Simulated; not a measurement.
**Run report: V$_{6}$O$_{13}$, field-gradient calculation (part 1 of 2)**

The run: field-gradient calculation of V$_{6}$O$_{13}$ (C2/m, 19 atoms in the cell). Method and program: DFT PBE+U, scalar-relativistic, plane waves, PAW, Ueff = 3.25 eV on V d, spin-polarised.

The structure derives from an entry of the Crystallography Open Database. Figures and captions count atoms from 1; the log counts them from 0 in places.

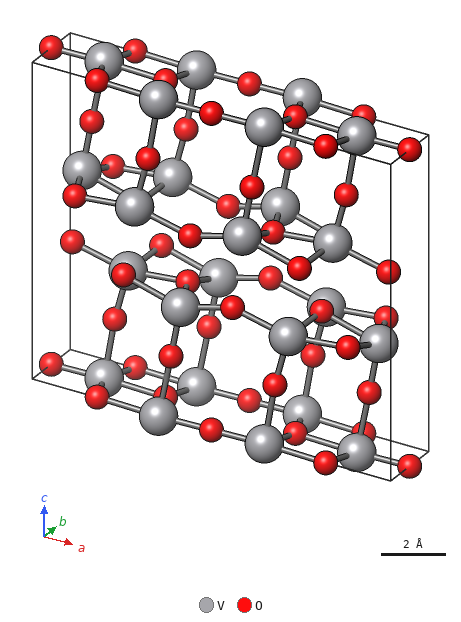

Figure 1. The input geometry (ball-and-stick view of the cell 2 times as large as that of the calculation, set on its symmetry axes, seen slightly off an axis). Near neighbours in the crystal (not all of them lie inside the picture): V has 5 O at 1.65 to 2.09 Å; V has 6 O at 1.78 to 2.08 Å; O has 2 V at 1.65 to 2.03 Å; O has 3 V at 1.90 to 2.09 Å.

The input
```yaml
crystal:
  lattice:
    - [6.0402820264, -1.8526644169, 0.0009316886]
    - [6.0402820264, 1.8526644169, 0.0009316886]
    - [-1.9357323581, 0.0, 10.1020396283]
  atoms:
    - { symbol: V, position: [0.7145803459, 0.7145803459, 0.3642459858], spin: 0.83 }
    - { symbol: V, position: [0.2854196541, 0.2854196541, 0.6357540142], spin: 0.83 }
    - { symbol: V, position: [0.3523995713, 0.3523995713, 0.9961310216], spin: 0.97 }
    - { symbol: V, position: [0.6476004287, 0.6476004287, 0.0038689784], spin: 0.97 }
    - { symbol: V, position: [0.4139707134, 0.4139707134, 0.3599794979], spin: 0.18 }
    - { symbol: V, position: [0.5860292866, 0.5860292866, 0.6400205021], spin: 0.18 }
    - { symbol: O, position: [0.5, 0.5, 0.0] }
    - { symbol: O, position: [0.5588917217, 0.5588917217, 0.405653896] }
    - { symbol: O, position: [0.4411082783, 0.4411082783, 0.594346104] }
    - { symbol: O, position: [0.6770108102, 0.6770108102, 0.1996505268] }
    - { symbol: O, position: [0.3229891898, 0.3229891898, 0.8003494732] }
    - { symbol: O, position: [0.8810523543, 0.8810523543, 0.3834788978] }
    - { symbol: O, position: [0.1189476457, 0.1189476457, 0.6165211022] }
    - { symbol: O, position: [0.2545620062, 0.2545620062, 0.4105353268] }
    - { symbol: O, position: [0.7454379938, 0.7454379938, 0.5894646732] }
    - { symbol: O, position: [0.1811671103, 0.1811671103, 0.0011845799] }
    - { symbol: O, position: [0.8188328897, 0.8188328897, 0.9988154201] }
    - { symbol: O, position: [0.3870551221, 0.3870551221, 0.1966833925] }
    - { symbol: O, position: [0.6129448779, 0.6129448779, 0.8033166075] }
basis:
  ecutwfc: 420
  ecutrho_ratio: 4
kpoints:
  mp_grid: { grid: [10, 10, 4] }
hamiltonian:
  xc: pbe
  hubbard: { sites: [{ species: V, l: d, u_eff: 3.25 }] }
  pseudopotentials: { kind: paw, frozen_core: stored }
scf:
  occupations: { method: gaussian, width: 0.05 }
  lower_state_search: "off"
output:
  forces: true
  stress: true
  eigenvalues: true
  populations: true
  hubbard: { sites: [{ species: V, l: d }] }
  efg:
    contact_densities: true
    quadrupole_moments_barn: { V: -0.052, O: -0.02558 }
magnetization:
  spin_polarized: true
checkpoint:
  read: start.run
  write: ck
  compress: false
  write_wavefunctions: false
  write_every: 100000
```

Hardware: 8 threads of Intel Xeon (Granite Rapids), 32 GiB of memory available, shared host.

Launched with:
```bash
dft run input.yaml --threads 8 --pin off --max-ram 22528MiB --backend cpu --events-out ev --progress --plain --runs-dir out
```

What the program printed
```
Warning: checkpoint.read: spin seed differs: saved acb9a704b606…, current 059a290bd49e…; the loaded state replaces the seed-built initial guess (but the starting_ns of a DFT+U solve that opens without the state's occupation matrices), so the run may converge into the producing seed's basin, or, where the symmetry group that follows from this deck's starting moments and starting_ns does not hold the saved magnetisation, lose that magnetisation at its first build. Where atoms have moved since the state was saved, this difference can also decide whether moments are moved with them. A self-consistent run of this deck without the state starts from its starting moments and, under a DFT+U term, its starting_ns
V: projections on atomic orbitals take those of the free atom [Ne] 3s2 3p6 3d3 4s2, of charge +0.00 (hamiltonian.pseudopotentials.projection_atoms); the dataset's partial waves leave at most 5.8e-7 of an orbital's norm unspanned inside its sphere
O: projections on atomic orbitals take those of the free atom [He] 2s2 2p4, of charge +0.00 (hamiltonian.pseudopotentials.projection_atoms); the dataset's partial waves leave at most 1.9e-8 of an orbital's norm unspanned inside its sphere
Engine: dft, x86_64-unknown-linux-gnu
Pseudopotentials: kind: paw
Pseudopotential: V, paw, valence charge 13, recommended cutoff 420 eV (normal), V.paw
Pseudopotential: O, paw, valence charge 6, recommended cutoff 420 eV (normal), O.paw
Functional definition: PBE
  parameter kappa = 0.804
  parameter beta = 0.06672455060314922
  exchange = pbe_x(kappa = kappa, mu = beta*pi^2/3)
  correlation = pbe_c(beta = beta)
Crystal: 19 atoms, lattice volume = 226.103 Å³
Basis set: ecut = 420 eV, 4451 PW (Γ), exchange–correlation on 90×90×144 points (8 copies of the dense FFT grid, shifted against one another)
Bands: 99, of which v1, the nominal top of the filled ones, is band 78 counted from 1 (77 counted from 0)
Symmetry: 4 space group operations
Space group: C2/m (ITA 12), of the structure as read, at distance tolerance 6.1e-5 Å
Magnetic group: BNS 12.58 (UNI 65), of the structure as read, at distance tolerance 6.1e-5 Å
k-points: 117 of 400
Non-local potential: V, projectors of the file, l = 0: 3, l = 1: 2, l = 2: 3, l = 3: 1
Non-local potential: O, projectors of the file, l = 0: 2, l = 1: 2, l = 2: 1
PAW form: soft (Blöchl's): semilocal exchange-correlation on the pseudo side does not see the compensation charge
PAW one-centre angular grid: V, 590 points (default); XC on 64 Gauss nodes
PAW one-centre angular grid: O, 110 points (default); XC on 64 Gauss nodes
Initial density: read from a saved state, or passed on in memory by an earlier SCF of this step, an earlier step, the calling program or the single point that the run made first
Starting moments: Σ|m| = 3.96 μB on 6 of 19 sites; this step starts from the density that it was given
Initial wavefunctions: pseudopotential atomic-orbital guess
Functional: x = pbe(κ = 0.804, μ = 0.2195149727645171), c = pbe(β = 0.06672455060314922)
iter 1 solved again at ethr=7.63e-8 eV; its pass at ethr=3.10e-3 eV (dr2=1.19e-4 eV) is discarded
SCF iter   1: F=—  HF=-24844.607230 eV  |F-HF|=—  |Δ(HF+E_count)|=         —  Δρ=4.55e-7 (↑4.04e-7 ↓4.55e-7)  dr2=9.93e-10  dr2_m=1.17e-10  M=4.000 μB ∫|m|=6.580 μB  β_m=0.30  ethr=7.63e-8  ⟨swp⟩=3.6  Hψ=144729  notcnv=0
eigensolver tolerance schedule: the retry pair's looser diagonalisation over-reported the residual by 119801.39 of it (diagonalisation noise at an unbounded share of the residual, at the tolerance the schedule requests for it); recorded, not acted on — ethr = c·dr2/N_el stays at c = 1.0e-1
preconditioner: auto → Resta (q_TF=auto, 2.565 Å⁻¹)  ε∞=8.1  [insulator: Δε(μ)=0.066 eV  Ē_g=9.606 eV  σ=0.050 eV  W_gap=0.54  n_scr=74 (ndim 8)  ℏωp=25.7 eV  f_vac=0.146  D(μ)=0.95/eV (n_scr^D=2)  ε∞_Penn≈8.1]
spin=Collinear: Resta preconditioning applied to the charge; magnetization (m = ρ↑ − ρ↓) channel mixes plain (no charge-response kernel on spin).
SCF iter   2: F=—  HF=-24844.607327 eV  |F-HF|=—  |Δ(HF+E_count)|=   9.66e-5  Δρ=4.87e-7 (↑4.87e-7 ↓2.07e-7)  dr2=6.31e-10  dr2_m=1.19e-10  M=4.000 μB ∫|m|=6.580 μB  β_m=0.29  ethr=1.00e-12  ⟨swp⟩=6.6  Hψ=76824  notcnv=0
SCF iter   3: F=-24844.607327 eV  HF=-24844.607327 eV  |F-HF|=1.24e-10  |Δ(HF+E_count)|=  7.28e-12  Δρ=2.68e-7 (↑2.68e-7 ↓2.10e-7)  dr2=6.42e-11  dr2_m=1.01e-10  M=4.000 μB ∫|m|=6.580 μB  ethr=1.00e-12  ⟨swp⟩=1.0  Hψ=47303  notcnv=0
SCF 1 converged in 3 iterations: F = -24844.607327 eV  dr2 = 6.42e-11
  greatest PAW one-centre occupation: 1.000 electrons in one spin orbital (limit 2), on the V atom at site 5 (counted from 0), in its partial waves of l = 0
SCF converged after 3 iterations
Magnetization: 4.0000 μB (80.0000 up, 76.0000 down)
Absolute magnetization: 6.5811 μB (∫|ρ↑−ρ↓|, with the PAW one-centre terms)
Spin contamination: 0.2943 ħ² per cell (⟨S²⟩ above its minimum at these occupations)
Per-site moments (μB) at R_I (Å): [(0.753068819322178, 0.688178338998689), (0.7530688193221774, 0.6881783389986889), (0.8823685000702899, 0.73261786621983), (0.8823685000702901, 0.73261786621983), (0.16314832440694751, 0.6805007340429274), (0.16314832440694735, 0.6805007340429275), (-0.231873278663645, 0.73261786621983), (-0.06297408035310367, 0.7116589427869007), (-0.06297408035310328, 0.7116589427869), (-0.11028700463804178, 0.688178338998689), (-0.11028700463804185, 0.6881783389986889), (-0.027452059514405002, 0.7918584912975252), (-0.027452059514404725, 0.7918584912975253), (-0.01617667548566218, 0.8047305109735435), (-0.01617667548566209, 0.8047305109735435), (-0.16206717707322232, 0.7828563757885035), (-0.16206717707322246, 0.7828563757885035), (-0.055446082143051995, 0.6805007340429274), (-0.05544608214305216, 0.6805007340429275)]
Free energy (F): -24844.607327 eV
Harris-Foulkes:  -24844.607327 eV  (|F-HF|=1.24e-10)
Internal energy: -24844.606145 eV  (E = F + TS)
E sigma→0 (E₀):  -24844.606736 eV
Entropy (-TS):   -0.001182 eV (-0.062 meV/atom)
Fermi energy:    7.198937 eV
--- Per-component energies (eV) ---
  E_band       = -1825.518308
  E_kinetic    = 4275.831652
  E_local      = -14766.018297  (includes V_loc(G=0)·N_el)
  E_nonlocal   = 317.477816
  E_hartree    = 6081.303579
  E_xc         = -1736.481970
  E_vxc        = -2208.322750  (∫ρ·V_xc dr)
  E_hubbard    = 18.148797  (on-site DFT+U / exact-exchange correction)
  E_vhub       = 5.243883  (the Hubbard potential's part of the band-sum identity)
  E_paw        = -8708.488142  (= ΣΔE_a)
  E_vpaw       = -1612.370804  (= ΣTr[D̂ρ^β])
  E_aug_tail   = 0.033521  (compensation charges beyond the density's cutoff)
  E_ewald      = -10326.413101
  E_smearing   = -0.001182  (= −TS)
  E_closure    = 0.000000  (closes the sum)
  Σ components = -24844.607327   (vs F -24844.607327, Δ=0.00e0)
--- Forces (eV/Å), atoms counted from 1 ---
  atom   1  V      0.00360631     0.00000000    -0.00064567
  atom   2  V     -0.00360631    -0.00000000     0.00064567
  atom   3  V     -0.00067872     0.00000000    -0.00082871
  atom   4  V      0.00067872    -0.00000000     0.00082871
  atom   5  V     -0.00052501    -0.00000000    -0.00058940
  atom   6  V      0.00052501     0.00000000     0.00058940
  atom   7  O      0.00000000     0.00000000     0.00000000
  atom   8  O     -0.00288220    -0.00000000     0.00017275
  atom   9  O      0.00288220     0.00000000    -0.00017275
  atom  10  O     -0.00112654    -0.00000000    -0.00043461
  atom  11  O      0.00112654     0.00000000     0.00043461
  atom  12  O     -0.00089143    -0.00000000     0.00107932
  atom  13  O      0.00089143     0.00000000    -0.00107932
  atom  14  O     -0.00082824     0.00000000     0.00041252
  atom  15  O      0.00082824    -0.00000000    -0.00041252
  atom  16  O     -0.00017472     0.00000000    -0.00012999
  atom  17  O      0.00017472    -0.00000000     0.00012999
  atom  18  O      0.00094301     0.00000000    -0.00037192
  atom  19  O     -0.00094301    -0.00000000     0.00037192
  max |Σ_I F_I| component: 3.25e-19 eV/Å
--- Stress (GPa, compression-positive) ---
       -0.017569       0.000000      -0.000774
        0.000000      -0.001080       0.000000
       -0.000776       0.000000      -0.015532
  P = ⅓ Tr σ = -0.0114 GPa (-0.114 kbar)
```

Time and hardware: the run behind this (19 atoms in its input, 3 SCF iterations) took 28 s of wall time on 8 threads of Intel Xeon 6975P-C (Granite Rapids). The machine was shared with other jobs. The program was a development build.
